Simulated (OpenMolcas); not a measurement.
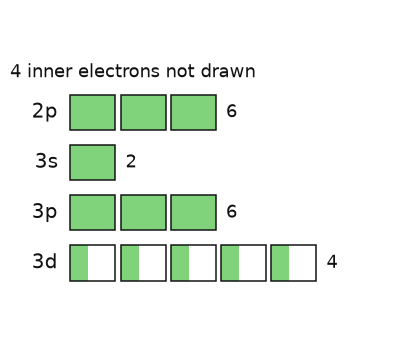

The outer shells of the leading configuration of the lowest level: a box for each of the 2l + 1 orbitals, shaded by the share of the shell that is filled, with the electron count at the right.

# Multiconfigurational calculation for Mn³⁺ (part 1 of 2)

Mn³⁺, among 6 point charges of −2 e at 1.87 Å, octahedron (Oh), whose field is part of the energies. Computed at this level: state-averaged CASSCF, active space 4 electrons in the shell 3d, basis ANO-RCC-VTZP, DKH2 scalar Hamiltonian, spin-orbit coupling by RASSI with atomic mean-field integrals (OpenMolcas).

## The program's output (extracts)
```
--- SEWARD ---
Basis set label: MN.ANO-RCC...6S5P3D2F1G.

      Electronic valence basis set:
      ------------------
      Associated Effective Charge  25.000000 au
      Associated Actual Charge     25.000000 au
      Nuclear Model: Point charge

      Shell  nPrim  nBasis  Cartesian Spherical Contaminant
         s      21       6        X
         p      15       5        X
         d      10       3                 X
         f       6       2                 X
         g       4       1                 X
                  Relativistic Douglas-Kroll-Hess integrals:
                    - DKH order of Hamiltonian: 2
                    - DKH order of Properties : 0
                  Atomic mean-field integrals
--- RASSCF ---
Wave function specifications:
      -----------------------------

      Number of closed shell electrons          18
      Number of electrons in active shells       4
      Max number of holes in RAS1 space          0
      Max nr of electrons in RAS3 space          0
      Number of inactive orbitals                9
      Number of active orbitals                  5
      Number of secondary orbitals              45
      Spin quantum number                      2.0
      State symmetry                             1
Orbital specifications:
      -----------------------

      Symmetry species                           1   2
                                                ag  au
      Frozen orbitals                            0   0
      Inactive orbitals                          3   6
      Active orbitals                            5   0
      RAS1 orbitals                              0   0
      RAS2 orbitals                              5   0
      RAS3 orbitals                              0   0
      Secondary orbitals                        22  23
      Deleted orbitals                           0   0
      Number of basis functions                 30  29
      Number of CSFs                             5
      Number of root(s) required                 5
      Iter CI   SX   CI       RASSCF       Energy    max ROT     max BLB   max BLB  Level Ln srch  Step   QN
          iter iter root      energy       change     param      element    value   shift minimum  type update
 Nr of preliminary CI iterations:   1
      Total energies have been shifted. Add                -1000.00 au
        1   1   11    0  -165.42111711    0.00E+00   1.72E-01*   5  11 2 -3.33E-01*  0.26   0.00    SX    NO
        2   1   11    0  -165.58265586   -1.62E-01*  2.62E-02    4  10 2  1.90E-01*  0.51   0.00    SX    NO
        3   1   10    0  -165.59935291   -1.67E-02*  1.34E-02    5  11 2 -4.68E-02*  0.42   0.00    SX    NO
        4   1   10    0  -165.60105557   -1.70E-03* -3.85E-03    6  12 2  2.16E-02*  0.45   0.00    SX    NO
        5   1    9    0  -165.60128039   -2.25E-04*  1.13E-03    4  10 2 -6.61E-03*  0.44   0.74    QN   YES
        6   1    7    0  -165.60131293   -3.25E-05*  6.67E-05    4  10 2  1.70E-04*  0.44   1.01    QN   YES
        7   1    6    0  -165.60131299   -5.80E-08* -2.08E-05    6  12 2  5.95E-05   0.44   1.35    QN   YES
        8   1    3    0  -165.60131300   -4.42E-09   2.54E-07    5   8 2 -1.71E-06   0.44   1.00    QN   YES
      Convergence after  8 iterations
        9   1    3    0  -165.60131300   -1.14E-12   2.54E-07    4   7 2 -3.36E-07   0.44   1.00    QN   YES
      Natural orbitals and occupation numbers for root  1
      sym 1:   1.000000   1.000000   1.000000   1.000000  -0.000000
      Natural orbitals and occupation numbers for root  2
      sym 1:   1.000000   1.000000  -0.000000   1.000000   1.000000
      Natural orbitals and occupation numbers for root  3
      sym 1:   0.000000   1.000000   1.000000   1.000000   1.000000
::    RASSCF root number  1 Total energy:  -1165.61404683
::    RASSCF root number  2 Total energy:  -1165.61404683
::    RASSCF root number  3 Total energy:  -1165.59282377
::    RASSCF root number  4 Total energy:  -1165.59282377
::    RASSCF root number  5 Total energy:  -1165.59282377
--- RASSCF ---
Wave function specifications:
      -----------------------------

      Number of closed shell electrons          18
      Number of electrons in active shells       4
      Max number of holes in RAS1 space          0
      Max nr of electrons in RAS3 space          0
      Number of inactive orbitals                9
      Number of active orbitals                  5
      Number of secondary orbitals              45
      Spin quantum number                      1.0
      State symmetry                             1
Orbital specifications:
      -----------------------

      Symmetry species                           1   2
                                                ag  au
      Frozen orbitals                            0   0
      Inactive orbitals                          3   6
      Active orbitals                            5   0
      RAS1 orbitals                              0   0
      RAS2 orbitals                              5   0
      RAS3 orbitals                              0   0
      Secondary orbitals                        22  23
      Deleted orbitals                           0   0
      Number of basis functions                 30  29
      Number of CSFs                            45
      Number of root(s) required                45
      Iter CI   SX   CI       RASSCF       Energy    max ROT     max BLB   max BLB  Level Ln srch  Step   QN
          iter iter root      energy       change     param      element    value   shift minimum  type update
 Nr of preliminary CI iterations:   1
      Total energies have been shifted. Add                -1000.00 au
        1   1    9    0  -165.43762719    0.00E+00   1.56E-02    5  13 1 -1.70E-02*  0.44   0.00    SX    NO
        2   1   10    0  -165.43872860   -1.10E-03*  1.60E-03    6  10 2 -1.49E-02*  0.42   0.00    SX    NO
        3   1    8    0  -165.43882168   -9.31E-05* -1.37E-03    2  10 2 -1.80E-03*  0.42   0.00    SX    NO
        4   1    8    0  -165.43883147   -9.79E-06*  1.51E-04    6  10 2 -1.70E-03*  0.42   0.00    SX    NO
        5   1    7    0  -165.43883263   -1.16E-06*  1.16E-04    6  10 2  3.40E-04*  0.42   0.78    QN   YES
        6   1    6    0  -165.43883279   -1.67E-07* -2.46E-05    5  13 1 -2.64E-05   0.42   1.08    QN   YES
        7   1    5    0  -165.43883280   -3.54E-09   2.99E-06    6  10 2 -9.00E-06   0.42   1.13    QN   YES
      Convergence after  7 iterations
        8   1    5    0  -165.43883280   -7.53E-11   2.99E-06    6   7 2  2.99E-07   0.42   1.13    QN   YES
      Natural orbitals and occupation numbers for root  1
      sym 1:   0.999856   0.063828   1.733118   0.204203   0.998995
      Natural orbitals and occupation numbers for root  2
      sym 1:   0.204127   0.999025   0.999808   0.063854   1.733185
      Natural orbitals and occupation numbers for root  3
      sym 1:   1.732787   0.999623   0.999317   0.063703   0.204570
::    RASSCF root number  1 Total energy:  -1165.51896574
::    RASSCF root number  2 Total energy:  -1165.51896574
::    RASSCF root number  3 Total energy:  -1165.51896574
::    RASSCF root number  4 Total energy:  -1165.50540510
::    RASSCF root number  5 Total energy:  -1165.50540510
::    RASSCF root number  6 Total energy:  -1165.50003115
::    RASSCF root number  7 Total energy:  -1165.50003115
::    RASSCF root number  8 Total energy:  -1165.50003115
::    RASSCF root number  9 Total energy:  -1165.49841562
::    RASSCF root number 10 Total energy:  -1165.49841562
::    RASSCF root number 11 Total energy:  -1165.49841562
::    RASSCF root number 12 Total energy:  -1165.48938754
::    RASSCF root number 13 Total energy:  -1165.48210289
::    RASSCF root number 14 Total energy:  -1165.48210289
::    RASSCF root number 15 Total energy:  -1165.48210289
::    RASSCF root number 16 Total energy:  -1165.48148141
::    RASSCF root number 17 Total energy:  -1165.47644345
::    RASSCF root number 18 Total energy:  -1165.47644345
::    RASSCF root number 19 Total energy:  -1165.47644345
::    RASSCF root number 20 Total energy:  -1165.47035850
::    RASSCF root number 21 Total energy:  -1165.47035850
::    RASSCF root number 22 Total energy:  -1165.46678853
::    RASSCF root number 23 Total energy:  -1165.46678853
::    RASSCF root number 24 Total energy:  -1165.46678853
::    RASSCF root number 25 Total energy:  -1165.45622297
::    RASSCF root number 26 Total energy:  -1165.45622297
::    RASSCF root number 27 Total energy:  -1165.45622297
::    RASSCF root number 28 Total energy:  -1165.45223162
::    RASSCF root number 29 Total energy:  -1165.45223162
::    RASSCF root number 30 Total energy:  -1165.45223162
--- RASSCF ---
Wave function specifications:
      -----------------------------

      Number of closed shell electrons          18
      Number of electrons in active shells       4
      Max number of holes in RAS1 space          0
      Max nr of electrons in RAS3 space          0
      Number of inactive orbitals                9
      Number of active orbitals                  5
      Number of secondary orbitals              45
      Spin quantum number                      0.0
      State symmetry                             1
Orbital specifications:
      -----------------------

      Symmetry species                           1   2
                                                ag  au
      Frozen orbitals                            0   0
      Inactive orbitals                          3   6
      Active orbitals                            5   0
      RAS1 orbitals                              0   0
      RAS2 orbitals                              5   0
      RAS3 orbitals                              0   0
      Secondary orbitals                        22  23
      Deleted orbitals                           0   0
      Number of basis functions                 30  29
      Number of CSFs                            50
      Number of root(s) required                50
      Iter CI   SX   CI       RASSCF       Energy    max ROT     max BLB   max BLB  Level Ln srch  Step   QN
          iter iter root      energy       change     param      element    value   shift minimum  type update
 Nr of preliminary CI iterations:   1
      Total energies have been shifted. Add                -1000.00 au
        1   1    8    0  -165.35820558    0.00E+00   7.26E-03    4  12 1 -7.64E-03*  0.42   0.00    SX    NO
        2   1    9    0  -165.35849218   -2.87E-04* -8.62E-04    5  11 2 -7.61E-03*  0.41   0.00    SX    NO
        3   1    8    0  -165.35851741   -2.52E-05*  6.87E-04    2  11 2 -9.61E-04*  0.41   0.00    SX    NO
        4   1    8    0  -165.35852017   -2.77E-06* -8.12E-05    5  11 2 -9.12E-04*  0.41   0.00    SX    NO
        5   1    7    0  -165.35852052   -3.45E-07* -5.96E-05    5  11 2  2.02E-04*  0.41   0.77    QN   YES
        6   1    6    0  -165.35852057   -5.34E-08* -1.29E-05    5  11 2 -1.34E-05   0.41   1.07    QN   YES
        7   1    5    0  -165.35852057   -1.03E-09   1.91E-06    5  11 2 -5.20E-06   0.41   1.15    QN   YES
      Convergence after  7 iterations
        8   1    5    0  -165.35852057   -2.71E-11   1.91E-06    5   8 2  1.58E-07   0.41   1.15    QN   YES
      Natural orbitals and occupation numbers for root  1
      sym 1:   0.126833   1.693155   0.193652   1.005351   0.981009
      Natural orbitals and occupation numbers for root  2
      sym 1:   0.127043   0.997402   0.195432   1.691029   0.989094
      Natural orbitals and occupation numbers for root  3
      sym 1:   0.195510   0.989784   0.127052   1.690936   0.996718
::    RASSCF root number  1 Total energy:  -1165.46604296
::    RASSCF root number  2 Total energy:  -1165.46604296
::    RASSCF root number  3 Total energy:  -1165.46604296
::    RASSCF root number  4 Total energy:  -1165.46462134
::    RASSCF root number  5 Total energy:  -1165.46462134
::    RASSCF root number  6 Total energy:  -1165.45242838
::    RASSCF root number  7 Total energy:  -1165.45002246
::    RASSCF root number  8 Total energy:  -1165.45002246
::    RASSCF root number  9 Total energy:  -1165.45002246
::    RASSCF root number 10 Total energy:  -1165.44994744
::    RASSCF root number 11 Total energy:  -1165.44551717
::    RASSCF root number 12 Total energy:  -1165.44551717
::    RASSCF root number 13 Total energy:  -1165.44551717
::    RASSCF root number 14 Total energy:  -1165.43139761
::    RASSCF root number 15 Total energy:  -1165.43139761
::    RASSCF root number 16 Total energy:  -1165.43139761
::    RASSCF root number 17 Total energy:  -1165.42830888
::    RASSCF root number 18 Total energy:  -1165.42830888
::    RASSCF root number 19 Total energy:  -1165.41467640
::    RASSCF root number 20 Total energy:  -1165.40946443
::    RASSCF root number 21 Total energy:  -1165.40946443
::    RASSCF root number 22 Total energy:  -1165.40946443
::    RASSCF root number 23 Total energy:  -1165.40698387
::    RASSCF root number 24 Total energy:  -1165.40698387
::    RASSCF root number 25 Total energy:  -1165.38376961
::    RASSCF root number 26 Total energy:  -1165.38252051
::    RASSCF root number 27 Total energy:  -1165.38252051
::    RASSCF root number 28 Total energy:  -1165.38252051
::    RASSCF root number 29 Total energy:  -1165.36124667
::    RASSCF root number 30 Total energy:  -1165.36124667
```

(Continued in part 2.) Outcome of the run: converged.

Run time: the OpenMolcas run behind this needed 20 s (wall time) on one thread of Arm Neoverse V2. Launch command: `OMP_NUM_THREADS=1 MOLCAS_MEM=1689 MOLCAS_PROJECT=a pymolcas a.inp > a.log`. The host was shared with other jobs, which can slow a run.
